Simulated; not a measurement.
Single-point calculation of BN

The run: single-point calculation of BN (Imm2, 2 atoms in the cell). Method and program: DFT PBEsol, scalar-relativistic, plane waves, PAW, PAW set soft_1, no spin polarisation.

The structure derives from a Materials Project entry. Figures and captions count atoms from 1; the log counts them from 0 in places.

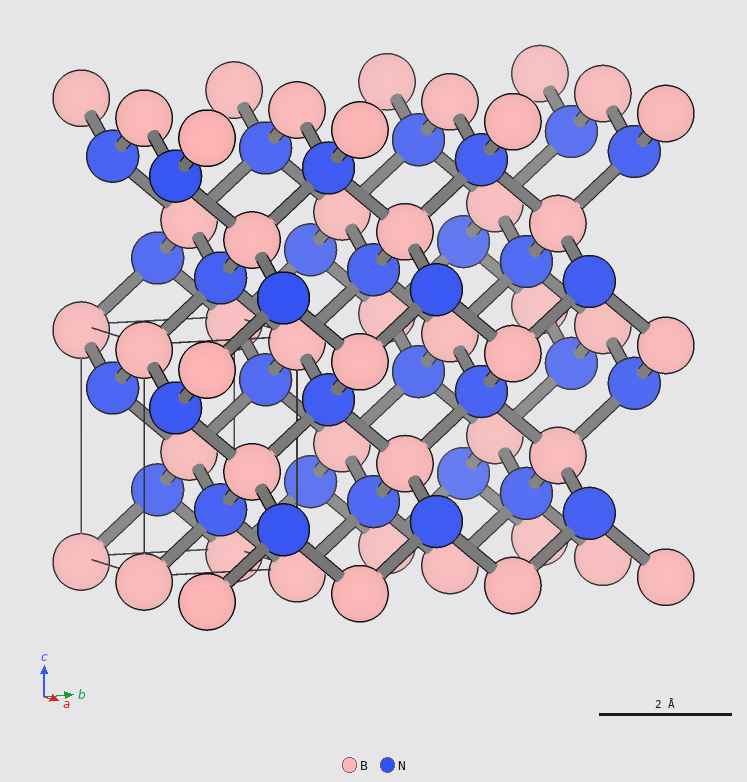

The structure as given in the input (ball-and-stick view of the cell 2 times as large as that of the calculation, set on its symmetry axes, repeated 2 × 3 × 2, seen slightly off an axis). Near neighbours in the crystal (not all of them lie inside the picture): B has 4 N at 1.45 to 1.63 Å; N has 4 B at 1.45 to 1.63 Å.

The input
```yaml
crystal:
  lattice:
    - [0.0, 1.7724990343, 1.7724990343]
    - [1.7724990343, 0.0, 1.7724990343]
    - [1.7724990343, 1.7724990343, 0.0]
  atoms:
    - { symbol: B, position: [0.0244091529, -0.0244091529, -0.0244091529] }
    - { symbol: "N", position: [0.7311620659, 0.7688379341, 0.7688379341] }
basis:
  ecutwfc: 520.0
kpoints:
  mp_grid: { grid: [12, 12, 12] }
hamiltonian:
  xc: pbesol
  pseudopotentials: { kind: paw, paw: { folder: soft_1 } }
scf:
  occupations: { method: gaussian, width: 0.05 }
output:
  forces: true
  stress: true
  eigenvalues: true
  write_density: true
  write_potential: true
  elf: true
  volumetric_format: npy
```

Machine: 1 thread of Arm Neoverse N1, 98 GiB of memory available, shared host.

Command:
```bash
dft run input.yaml --threads 1 --pin off --max-ram 2048MiB --backend cpu --events-out ev --progress --plain --runs-dir out
```

Output
```
Warning: [file] the record states the generating functional pbe (its physics header spells it `PBE`), which answers neither for hamiltonian.xc's functional nor for the pbesol family's — results may be inconsistent (PPs are generated against a specific XC)
Warning: [file] the record states the generating functional pbe (its physics header spells it `PBE`), which answers neither for hamiltonian.xc's functional nor for the pbesol family's — results may be inconsistent (PPs are generated against a specific XC)
Engine: dft, aarch64-unknown-linux-gnu
Pseudopotentials: kind: paw
Pseudopotential: B, paw, valence charge 3, recommended cutoff 420 eV (normal), [file]
Pseudopotential: N, paw, valence charge 5, recommended cutoff 420 eV (normal), [file]
Functional definition: PBEsol
  exchange = pbesol_x
  correlation = pbesol_c
Crystal: 2 atoms, lattice volume = 11.138 Å³
Basis set: ecut = 520 eV, 307 PW (Γ), exchange–correlation on 40×40×40 points (8 copies of the dense FFT grid, shifted against one another)
Bands: 8, of which v1, the nominal top of the filled ones, is band 4 counted from 1 (3 counted from 0)
Symmetry: 4 space group operations
Space group: Imm2 (ITA 44), of the structure as read, at distance tolerance 2.2e-5 Å
k-points: 280 of 1728 (time reversal used)
Non-local potential: B, projectors of the file, l = 0: 2, l = 1: 2, l = 2: 1
Non-local potential: N, projectors of the file, l = 0: 2, l = 1: 2, l = 2: 1
PAW form: soft (Blöchl's): semilocal exchange-correlation on the pseudo side does not see the compensation charge
PAW frozen core: B, regenerated for the run's functional, and the local potential with it (the file was generated under x = pbe(κ = 0.804, μ = 0.2195149727645171), c = pbe(β = 0.06672455060314922))
PAW frozen core: N, regenerated for the run's functional, and the local potential with it (the file was generated under x = pbe(κ = 0.804, μ = 0.2195149727645171), c = pbe(β = 0.06672455060314922))
PAW one-centre angular grid: B, 110 points (default); XC on 64 Gauss nodes
PAW one-centre angular grid: N, 110 points (default); XC on 64 Gauss nodes
Initial density: superposition of atomic densities (chi_scale 0.1, normalization cell, long waves kept (reshape's long-wave potential 0.00 eV rms))
Initial wavefunctions: pseudopotential atomic-orbital guess
Functional: x = pbesol(κ = 0.804, μ = 0.12345679012345678), c = pbesol(β = 0.046)
SCF iter   1: F=—  HF=-534.271386 eV  |F-HF|=—  |Δ(HF+E_count)|=         —  Δρ=1.60e-1  dr2=2.21e0  ethr=3.10e-3  ⟨swp⟩=4.3  Hψ=14407  notcnv=0
preconditioner: auto → none  [insulator: Δε(μ)=4.341 eV  Ē_g=21.231 eV  σ=0.050 eV  W_gap=1.00  n_scr=0 (ndim 8)  ℏωp=31.5 eV  f_vac=0.000  D(μ)=0.00/eV (n_scr^D=0)  ε∞_Penn≈3.2]
SCF iter   2: F=—  HF=-533.554741 eV  |F-HF|=—  |Δ(HF+E_count)|=   7.17e-1  Δρ=6.61e-2  dr2=2.57e-1  ethr=3.10e-3  ⟨swp⟩=2.0  Hψ=6651  notcnv=0
SCF iter   3: F=—  HF=-533.494515 eV  |F-HF|=—  |Δ(HF+E_count)|=   6.02e-2  Δρ=2.29e-2  dr2=3.31e-2  ethr=3.10e-3  ⟨swp⟩=3.0  Hψ=4248  notcnv=0
SCF iter   4: F=—  HF=-533.488699 eV  |F-HF|=—  |Δ(HF+E_count)|=   5.82e-3  Δρ=2.85e-3  dr2=3.03e-4  ethr=4.14e-4  ⟨swp⟩=3.0  Hψ=4479  notcnv=0
SCF iter   5: F=—  HF=-533.488758 eV  |F-HF|=—  |Δ(HF+E_count)|=   5.86e-5  Δρ=2.21e-4  dr2=2.47e-6  ethr=3.79e-6  ⟨swp⟩=1.8  Hψ=2832  notcnv=0
SCF iter   6: F=—  HF=-533.488757 eV  |F-HF|=—  |Δ(HF+E_count)|=   9.58e-7  Δρ=1.90e-5  dr2=9.26e-9  ethr=1.25e-9  ⟨swp⟩=9.4  Hψ=15892  notcnv=0
SCF iter   7: F=-533.488757 eV  HF=-533.488757 eV  |F-HF|=1.04e-10  |Δ(HF+E_count)|=   1.72e-9  Δρ=2.87e-6  dr2=2.56e-10  ethr=1.16e-10  ⟨swp⟩=4.0  Hψ=10018  notcnv=0
SCF 1 converged in 7 iterations: F = -533.488757 eV  dr2 = 2.56e-10
  greatest PAW one-centre occupation: 0.795 electrons in one spin orbital (limit 2), on the N atom at site 1 (counted from 0), in its partial waves of l = 0
SCF converged after 7 iterations
Free energy (F): -533.488757 eV
Harris-Foulkes:  -533.488757 eV  (|F-HF|=1.04e-10)
Internal energy: -533.488757 eV  (E = F + TS)
E sigma→0 (E₀):  -533.488757 eV
Fermi energy:    14.656976 eV
--- Per-component energies (eV) ---
  E_band       = 30.974845
  E_kinetic    = 186.925779
  E_local      = -153.619859  (includes V_loc(G=0)·N_el)
  E_nonlocal   = 42.985398
  E_hartree    = 47.333888
  E_xc         = -93.364360
  E_vxc        = -115.937915  (∫ρ·V_xc dr)
  E_paw        = -199.264442  (= ΣΔE_a)
  E_vpaw       = -24.046192  (= ΣTr[D̂ρ^β])
  E_aug_tail   = -0.000030  (compensation charges beyond the density's cutoff)
  E_ewald      = -364.527940
  E_core_change = 0.042810  (= ΣΔE_core)
  E_smearing   = -0.000000  (= −TS)
  E_closure    = 0.000000  (closes the sum)
  Σ components = -533.488757   (vs F -533.488757, Δ=0.00e0)
--- Forces (eV/Å), atoms counted from 1 ---
  atom   1  B      4.04107649     0.00000000    -0.00000000
  atom   2  N     -4.04106498    -0.00000000     0.00000000
  max |Σ_I F_I| component: 1.15e-5 eV/Å
--- Stress (GPa, compression-positive) ---
       25.695507       0.000000      -0.000000
        0.000000      31.277781      11.343457
       -0.000000      11.343457      31.277781
  P = ⅓ Tr σ = 29.4170 GPa (294.170 kbar)
--- Band table (eV; the first three rows and the last of 280) ---
  k-point 0: bands = ["-8.8594", "10.4337", "12.3006", "13.1852", "20.4697", "20.7885", "22.6723", "23.3252"]
  k-point 1: bands = ["-8.6797", "10.2870", "11.5626", "12.6912", "20.4821", "21.4306", "22.9525", "23.7196"]
  k-point 2: bands = ["-8.1467", "9.3218", "9.9177", "12.1789", "20.6766", "22.2615", "23.6271", "24.7658"]
  k-point 279: bands = ["-2.5952", "3.7944", "5.0296", "5.2294", "21.0253", "24.9625", "27.0123", "29.0493"]
```

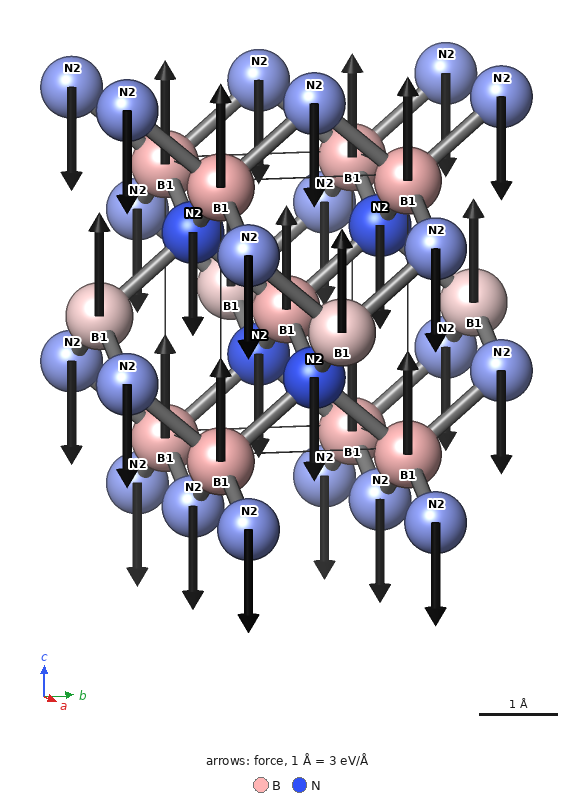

Forces on the atoms as black arrows (ball-and-stick view of the cell 2 times as large as that of the calculation, set on its symmetry axes, seen slightly off an axis; neighbours outside the cell are drawn fainter; atoms are numbered from 1 in the order of the input). The largest act on B1 (4.04 eV/Å); N2 (4.04 eV/Å). The geometry is not a stationary point of this energy.

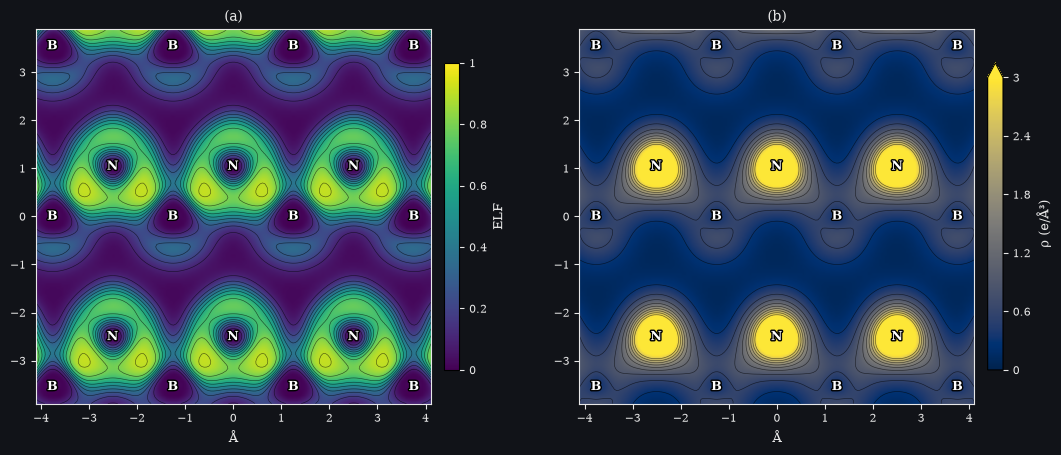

(a) electron localisation function; (b) valence pseudo-density on the (100) plane of the conventional cell. Atoms in the plane: B and N. Away from the nuclei the density in this plane falls to 0.1 e/Å³ at its lowest. The fields are those of the smooth PAW valence density.

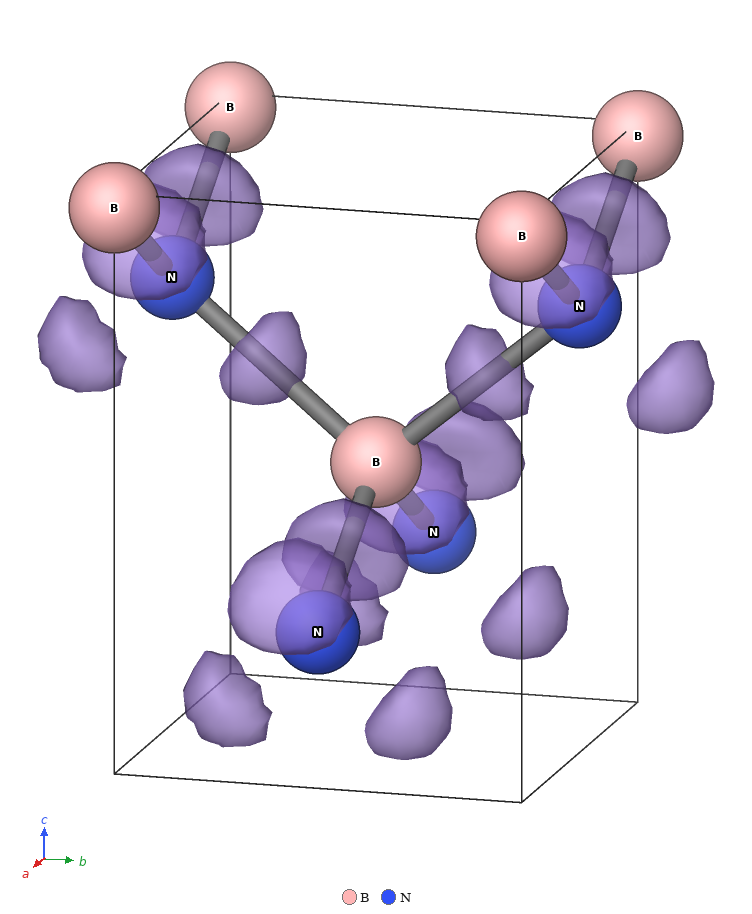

Isosurface of the ELF at 0.85 (purple), seen slightly off an axis. Core shells and regions of very low density are left out. Sticks mark near contacts. The outline is the cell set on symmetry axes. The ELF exceeds this value in eight regions between bonded B–N atoms (shared pairs), counted in one cell of 4 atoms. Along the contacts the grid gives the following. B–N (1.45 Å): the ELF peaks at about 0.95 between the atoms, which marks a polar covalent bond. B–N (1.63 Å): the ELF peaks at about 0.90 between the atoms, which marks a polar covalent bond.

Results in brief

| quantity | value |
| --- | --- |
| outcome | converged |
| space group (tolerance 0.01 Å) | Imm2 (44) |
| electrons treated | 8 |
| free energy | −533.4888 eV |
| Fermi energy | 14.657 eV |
| gap on the k-point mesh | 2.94 eV |
| pressure | 29.42 GPa |
| largest force (length of the vector) | 4.041 eV/Å |
| wall time | 9.7 s |
| peak memory | 0.31 GiB |

Remarks

Warnings of the run: the PAW datasets were made with another functional. The cell is under a pressure of 29 GPa at this level, so it is not at its equilibrium volume.
